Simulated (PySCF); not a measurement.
# One shape, several levels: doublet CH2O+

Aim: a comparison of 6 runs (UHF/STO-3G, UHF/3-21G, UB3LYP/6-31G*, U-wB97X/def2-TZVPP, UB2PLYP/def2-TZVPP, USCS-MP2/def2-TZVPP) of doublet CH2O+. 

The results are computed with PySCF 2.14.0.

5 further runs of the same task are left out: 5 set aside as unsound or not needed.

**What is known from experiment.**

Formaldehyde is a planar molecule in its electronic ground state, X̃ ¹A₁. The ground-state rotational constants from earlier work, based on microwave frequencies and combination differences, are A″ = 281970.572 ± 0.024 MHz, B″ = 38836.0455 ± 0.0013 MHz and C″ = 34002.2034 ± 0.0012 MHz, as quoted in [1]. A fit to the Doppler-limited ultraviolet 2₀¹4₀³ band of the vapour at 293 K and 50 Pa gives 281970.85 ± 0.27, 38836.53 ± 0.27 and 34002.67 ± 0.16 MHz [1]. The two sets differ by less than 0.5 MHz, though for C″ this is about three times the fit uncertainty; the earlier set is the more precise. All these constants include zero-point motion. Those of the equilibrium structure are higher, by roughly 1 % for A and less for B and C.

The near-ultraviolet absorption leads to the Ã ¹A₂ state, which is pyramidal at equilibrium. Laser absorption at 293 K places the origin of the 2₀¹4₀³ band at 30340.08 cm⁻¹ and that of the 2₀²4₀¹ band at 919120592 ± 48 MHz, where the uncertainty is that of the fit only and the absolute accuracy is about 600 MHz [1]. Both upper levels carry quanta of C=O stretching and out-of-plane bending, so neither origin is a vertical or a 0–0 excitation energy. The upper-state constants A′, B′ and C′ are 246402.8 ± 4.0, 33158.0 ± 1.9 and 30268.8 ± 2.3 MHz for the level 2¹4³, and 259111.6 ± 4.3, 32952.3 ± 3.3 and 29764.4 ± 3.9 MHz for 2²4¹ [1]. Data at the high-wavenumber end were excluded from the 2₀¹4₀³ fit because line positions there were strongly perturbed [1].

Dual-comb spectroscopy of the vapour, at a resolution of 50 GHz, identified individual rovibronic transitions at 873.8, 874.6 and 875.4 THz (each ± 0.1 THz) in the 4₀³ band, and at 884.5 ± 0.2, 885.3 ± 0.2 and 886.2 ± 0.1 THz in the 2₀¹4₀¹ band [2]. These are not band maxima.

Photoionization of the gas, made by pyrolysis of paraformaldehyde, gives an appearance energy of 10.88 ± 0.04 eV for H₂CO⁺, from a linear extrapolation at threshold [3]. The source finds it in excellent agreement with the literature ionization energy [3].

The vibrational frequencies come from molecules in cold solids. In an argon matrix at 11 K, formaldehyde from irradiated methanol ice has its C=O stretch at 1742.1 cm⁻¹ and its CH₂ scissoring mode at 1499.1 cm⁻¹ [5]. Formaldehyde ice at 15 K absorbs near 1727 cm⁻¹ and at 1499 and 1253 cm⁻¹ [4]; the last band is probably the CH₂ rock. Formaldehyde formed from OCS and hydrogen atoms on amorphous water ice at 10 K has bands at 1720 and 1500 cm⁻¹ [6]. The C=O stretch is thus 15 to 22 cm⁻¹ lower in the ices than in argon, presumably through stronger intermolecular interactions, while the scissoring mode hardly moves. For the C=O stretch, the argon value is the closest of these to the free molecule. Harmonic frequencies for both modes lie higher than the observed fundamentals, by roughly 30 cm⁻¹, because of anharmonicity.

Sources

[1] "Spectroscopy of formaldehyde in the 30140-30790cm^-1 range" (2008, arXiv:0804.0207)
[2] "Broadband near-ultraviolet dual comb spectroscopy" (2023, arXiv:2312.07038)
[3] "Experimental Characterization of the Isomer-Selective Generation of the Astrochemically Relevant Hydroxymethylene Radical Cation (HCOH•+/DCOH•+)" (2024, doi:10.1021/acs.jpclett.4c02374)
[4] "H-atom addition and abstraction reactions in mixed CO, H2CO and CH3OH ices: an extended view on complex organic molecule formation" (2016, arXiv:1606.01049)
[5] "VIZSLA -- Versatile Ice Zigzag Sublimation Setup for Laboratory Astrochemistry" (2021, arXiv:2107.00445)
[6] "Successive H-atom addition to solid OCS on compact amorphous solid water" (2021, arXiv:2109.02296)

The runs below aren't set against these values.

### Step 1. The structure to begin with

The species is CH2O+ (4 atoms), meant as a doublet with charge +1. SMILES of the parent species: `C=O`. The coordinates come from a PBE0-D4/def2-TZVP relaxation. That shape belongs to the parent species and isn't relaxed for this state.

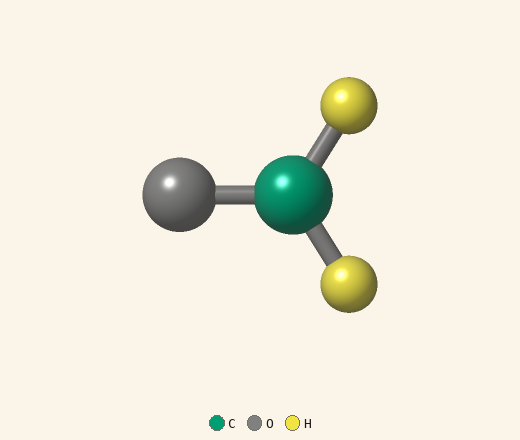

Viewed from a chosen angle; carbon teal, oxygen grey, hydrogen yellow.

### Step 2. The energy at UHF/STO-3G (run 1)

Input file calc.py:

```python
from pyscf import gto

mol = gto.M(
    atom='C -0.002800 -0.002200 -0.003300; O 0.692000 0.544400 0.801300; H -0.544800 0.559700 -0.790500; H -0.144300 -1.101900 -0.007500',
    charge=1,
    spin=1,
    basis='sto-3g',
    max_memory=1860,
    verbose=3,
)

calc0 = mol.UHF()
calc0.conv_tol = 1e-10
calc0.kernel()
if not calc0.converged:
    calc0 = calc0.newton().run(calc0.mo_coeff, calc0.mo_occ)

etot = calc0.e_tot
print('E = %.10f Eh' % etot)
```

Run with:

```sh
$ OMP_NUM_THREADS=1 python calc.py
```

The log of the run:

```text
converged SCF energy = -112.081109051489  <S^2> = 0.84293741  2S+1 = 2.0908729
E = -112.0811090515 Eh
```

Wall time 0.72 s (1 thread of Arm Neoverse V1, shared host); peak memory 0.15 GiB.

### Step 3. A single-point energy at UHF/3-21G (run 2)

Input file run.py:

```python
from pyscf import gto, scf

molecule = gto.M(
    atom='''
C     -0.005291    -0.004157    -0.006236
O      1.307690     1.028767     1.514238
H     -1.029523     1.057680    -1.493829
H     -0.272687    -2.082289    -0.014173
''',
    max_memory=1860,
    charge=1,
    unit='bohr',
    verbose=3,
    basis='3-21g',
    spin=1,
)

calc0 = scf.UHF(molecule)
calc0.conv_tol = 1e-10
calc0.kernel()
if not calc0.converged:
    calc0 = calc0.newton().run(calc0.mo_coeff, calc0.mo_occ)

energy = calc0.e_tot
print('E(%s) = %.9f' % ('HF', energy))
```

Run with:

```sh
$ OMP_NUM_THREADS=1 python run.py
```

The log of the run:

```text
converged SCF energy = -112.876425664101  <S^2> = 0.79992873  2S+1 = 2.0493206
E(HF) = -112.876425664
```

Run time: 0.62 s. Hardware: 1 thread of Arm Neoverse V1, shared host; peak memory 0.12 GiB.

### Step 4. The energy at UB3LYP/6-31G(d) (spherical functions) (run 3)

Input file input.py:

```python
from pyscf import gto, dft

system = gto.Mole()
system.atom = '''
C     -0.002800    -0.002200    -0.003300
O      0.692000     0.544400     0.801300
H     -0.544800     0.559700    -0.790500
H     -0.144300    -1.101900    -0.007500
'''
system.charge = 1
system.spin = 1
system.basis = '6-31g*'
system.verbose = 3
system.max_memory = 1860
system.build()

mf = dft.UKS(system)
mf.xc = 'b3lyp'
mf.grids.level = 5
mf.conv_tol = 1e-10
mf.kernel()
if not mf.converged:
    mf = mf.newton().run(mf.mo_coeff, mf.mo_occ)

e_tot = mf.e_tot
print('E = %.10f Eh' % e_tot)
```

Run with:

```sh
$ OMP_NUM_THREADS=1 python input.py
```

The log of the run:

```text
WARN: HOMO -0.327705676275558 >= LUMO -0.327705676275559

converged SCF energy = -114.104180528993  <S^2> = 0.75799862  2S+1 = 2.0079827
E = -114.1041805290 Eh
```

Run time: 5.4 s. Hardware: 1 thread of Arm Neoverse V1, shared host; peak memory 0.26 GiB.

Runs 4 to 5 aren't shown in full; the table further down has their settings and results.

### Step 5. The energy at USCS-MP2/def2-TZVPP (run 6)

Input file mol.xyz:

```xyz
4
CH2O
C     -0.002800    -0.002200    -0.003300
O      0.692000     0.544400     0.801300
H     -0.544800     0.559700    -0.790500
H     -0.144300    -1.101900    -0.007500
```

Input file job.py:

```python
from pyscf import gto, scf, mp

mol = gto.M(
    atom='mol.xyz',
    spin=1,
    max_memory=1860,
    verbose=3,
    charge=1,
    basis='def2-tzvpp',
)

calc0 = scf.UHF(mol)
calc0.conv_tol = 1e-10
calc0.kernel()
if not calc0.converged:
    calc0 = calc0.newton().run(calc0.mo_coeff, calc0.mo_occ)

pt = mp.MP2(calc0, frozen=2).run()
energy = calc0.e_tot + 1.2 * pt.e_corr_os + pt.e_corr_ss / 3
print(f'total energy: {energy:.8f} hartree')
```

Run with:

```sh
$ OMP_NUM_THREADS=1 python job.py
```

The log of the run:

```text
converged SCF energy = -113.570171584135  <S^2> = 0.7856385  2S+1 = 2.0353265
E(UMP2) = -113.896529552435  E_corr = -0.32635796829974
E(SCS-UMP2) = -113.895977245507  E_corr = -0.325805661371708
total energy: -113.89597725 hartree
```

It took 3.3 s on 1 thread of Arm Neoverse V1, shared host; peak memory 0.23 GiB.

### Step 6. The series

```
run                                level  integration grid  frozen core orbitals  energy (Eh)  HOMO energy (eV)  LUMO energy (eV)   ⟨S²⟩  wall time
  1                           UHF/STO-3G                 –                     –  -112.081109            -23.51             -5.27  0.843     0.72 s
  2                            UHF/3-21G                 –                     –  -112.876426            -23.98             -7.19  0.800     0.62 s
  3  UB3LYP/6-31G* (spherical functions)                 5                     –  -114.104181            -18.96            -14.16  0.758      5.4 s
  4                   U-wB97X/def2-TZVPP                 5                     –  -114.121311            -21.66            -11.32  0.759       22 s
  5                   UB2PLYP/def2-TZVPP                 5                     2  -114.069053            -21.08            -11.40  0.767       17 s
  6                  USCS-MP2/def2-TZVPP                 –                     2  -113.895977            -23.90             -7.16  0.786      3.3 s
```

### Step 7. Outcome

```
                                                         quantity          value
                                              run 6: total energy  -113.89598 Eh
run 6: HOMO energy (Hartree–Fock orbitals) (highest over α and β)      -23.90 eV
 run 6: LUMO energy (Hartree–Fock orbitals) (lowest over α and β)       -7.16 eV
               run 6: correlation energy (2 core orbitals frozen)     -325.8 mEh
                         run 6: ⟨S²⟩ of the reference determinant          0.786
```

In words: Totals of different functionals can't be ranked against each other. In run 1 the basis is minimal, so the values are rough. All runs together took 49 s, the longest 22 s.
